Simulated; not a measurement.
# Run report: Y2O2, single-point calculation

System: Y2O2, multiplicity 3.
Method: UKS B97M-V/def2-TZVP.

The geometry comes from this level: PBE0-D4/def2-TZVP.

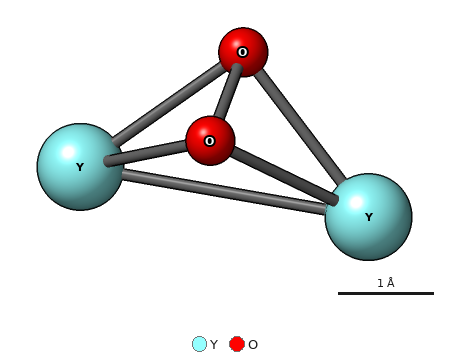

**Figure 1.** The structure (ball-and-stick view, seen at a tilt). Sticks mark near contacts. Bond lengths as drawn: O–O 1.46 Å, O–Y 2.18 Å and Y–Y 3.12 Å.

Input
```yaml
crystal:
  periodic: [false, false, false]
  atoms:
    - {symbol: Y, position_ang: [-0.174481, -0.933145, 1.406917]}
    - {symbol: Y, position_ang: [-0.199358, -0.322949, -1.654158]}
    - {symbol: O, position_ang: [-0.515504, 0.828132, 0.169221]}
    - {symbol: O, position_ang: [0.889353, 0.427962, 0.078032]}
basis:
  gaussian: {orbitals: def2-TZVP, initial_orbitals: start.molden}
magnetization: {spin_polarized: true, initial_magnetization: 2}
hamiltonian: {xc: {name: B97M-V}}
scf: {omitted_lower_state_checks: [starts]}
output: {orbitals: {seedname: orbitals}}
```

Launch command:
```bash
dft run in.yaml --threads 4 --pin off --events-out ev --progress --plain --max-ram 3916MiB
```

What the program printed
```
Functional definition: B97M-V
  name "B97M-V"
  cite "Mardirossian & Head-Gordon, J. Chem. Phys. 142, 074111 (2015) doi:10.1063/1.4907719"
  cite "Becke, J. Chem. Phys. 107, 8554 (1997) doi:10.1063/1.475007"
  cite "Vydrov & Van Voorhis, J. Chem. Phys. 133, 244103 (2010) doi:10.1063/1.3521275"
  # Of w^i u^j: cxij and so on, Table III.
  parameter cx00 = 1.000
  parameter cx01 = 1.308
  parameter cx02 = 1.901
  parameter cx10 = 0.416
  parameter cx11 = 3.070
  parameter css00 = 1.000
  parameter css02 = -1.855
  parameter css10 = -5.668
  parameter css32 = -20.497
  parameter css42 = -20.364
  parameter cos00 = 1.000
  parameter cos01 = 1.573
  parameter cos03 = -6.298
  parameter cos10 = 2.535
  parameter cos32 = -6.427
  parameter b = 6.0
  parameter c = 0.01
  gx(w, u) = cx00 + cx01*u + cx02*u^2 + (cx10 + cx11*u)*w
  gss(w, u) = css00 + css02*u^2 + css10*w + (css32*w^3 + css42*w^4)*u^2
  gos(w, u) = cos00 + cos01*u + cos03*u^3 + cos10*w + cos32*w^3*u^2
  exchange = spin_sum(e_x_unif_s*gx(b97_w, b97_u_x))
  correlation = spin_sum(e_c_pw_mod_same_spin*gss(b97_w, b97_u_same))
      + integral(e_c_pw_mod_opposite_spin*gos(b97_w_opposite, b97_u_opposite)) + vv10(b, c)
these checks for a lower state are left out or cut short: starts
974 factors; their error is unknown
mean field evaluation 1: about -6179.0337 eV, gradient 8.5e0 eV
mean field evaluation 2: about -6179.2123 eV, gradient 3.0e-1 eV
mean field evaluation 4: about -6179.2143 eV, gradient 1.7e-1 eV
mean field evaluation 8: about -6179.2144 eV, gradient 1.9e-5 eV
mean field evaluation 16: about -6179.2144 eV, gradient 5.1e-6 eV
mean field -6179.21443036 eV, -227.0819418939 hartree, gradient 5.1e-6 eV, S^2 2.015285; 0 other end points of the search recorded, 0 dependent functions left out
reference -6179.21449284 eV, -227.0819441899 hartree; 20, 18 occupied and 122, 124 virtual orbitals, 974 factors
Total energy: -6179.21449284 eV, -227.0819441899 hartree
Checks for a lower state left out: starts
```

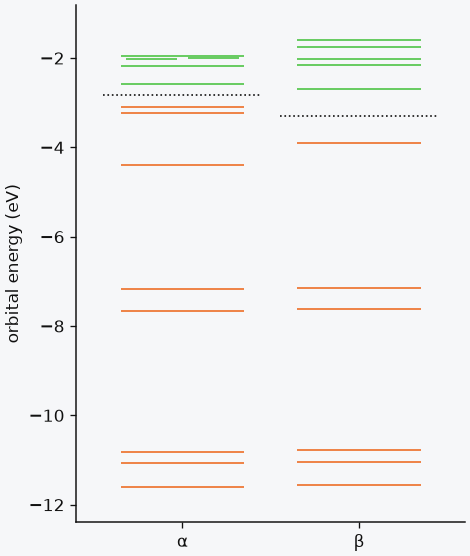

**Figure 2.** Orbital energies near the frontier for α and β spins; the dotted line parts filled from empty levels, and levels within 0.02 eV of each other stand side by side. α: highest filled −3.09 eV, lowest empty −2.58 eV, 0.51 eV apart; β: highest filled −3.90 eV, lowest empty −2.69 eV, 1.21 eV apart.

Results in brief

| quantity | value |
| --- | --- |
| outcome | converged |
| total energy | −6179.2145 eV |
| ⟨S²⟩ | 2.015 |
| SCF solution under orbital rotations | stable |
| HOMO (either spin) | −3.09 eV |
| LUMO (either spin) | −2.69 eV |
| hardware | 4 threads of Intel Xeon @ 2.60GHz, 23 GiB of memory available, shared host |
| wall time | 8.5 s (CPU time 31 s) |
| peak memory | 0.53 GiB |
